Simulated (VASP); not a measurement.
# Counting the atoms in a cell of BAs

BAs, cubic, space group F4̄3m (No. 216); a = 4.817 Å. Cell and atoms were relaxed with PBE in VASP.

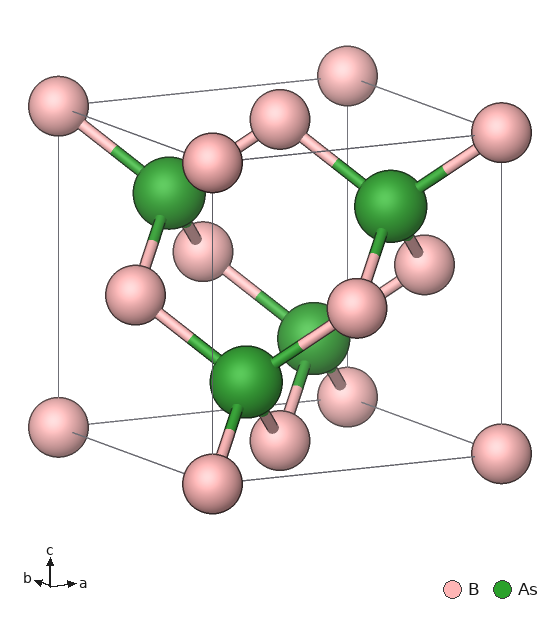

The picture shows more atoms than one cell owns: a corner is shared by eight cells, an edge by four and a face by two. That gives:

| element | place | drawn | share of each | atoms |
| --- | --- | --- | --- | --- |
| B | at a corner | 8 | 1/8 | 1 |
| B | on a face | 6 | 1/2 | 3 |
| As | inside | 4 | 1 | 4 |

So the cell holds 4 B and 4 As, which is four formula units of BAs.

Its volume is 111.77 Å³ and the atoms in it weigh 342.93 u, so the density is 342.93 × 1.6605 / 111.77 = 5.09 g/cm³.

The run (VASP, cell relaxation, PBE, BAs, 2 atoms, k-mesh 8×8×8, cutoff 450 eV) took 3.6 s on 2 MPI ranks of Intel Xeon 6975P-C (Granite Rapids), shared host.
